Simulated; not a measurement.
# Spectral function of monolayer Al₂ZnS₄

A single sheet of Al₂ZnS₄, cut from the crystal (space group P3m1), with relaxed atoms (a = 3.685 Å in the plane). On the left, the states along lines of the zone; on the right, cuts at fixed wave vector, each scaled to its own maximum. Computed with PBEsol (a plane-wave cutoff of 420 eV and 12 × 12 × 1 k-points). Zero is the Fermi level.

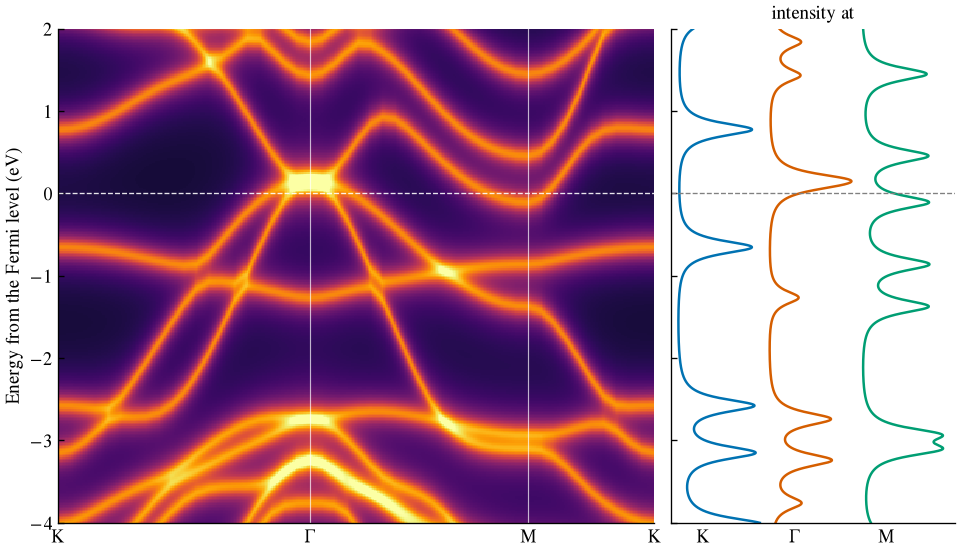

Bands cross the Fermi level on this path, so the sheet is a metal in this calculation. The layer is polar: the vacuum levels on its two sides differ by 3.4 eV, and that field shifts the states of one face against those of the other. The curve at K has its uppermost filled peaks at −0.65 and −2.58 eV.

For this picture levels are drawn 200 meV wide (full width at half height), and joined by number between the computed points, so a crossing can look like a narrow gap; bright means much weight. Kohn–Sham levels stand in for the energies that photoemission would measure, and matrix elements, which fade or hide some bands in a real spectrum, are left out. Photoemission itself sees only the part below zero. Whether Al₂ZnS₄ takes this crystal structure at room conditions isn't tested here. Counted by oxidation states this would be a semiconductor: PBEsol makes gaps too small and may have closed this one, or nearly so. Spin–orbit coupling is left out.

Run time: 30 s on 2 threads of Arm Neoverse V2, shared host (SCF, states at listed k-points, fields at the nuclei and DOS, PBEsol, Al2ZnS4, 7 atoms, k-mesh 12×12×1, cutoff 420 eV).
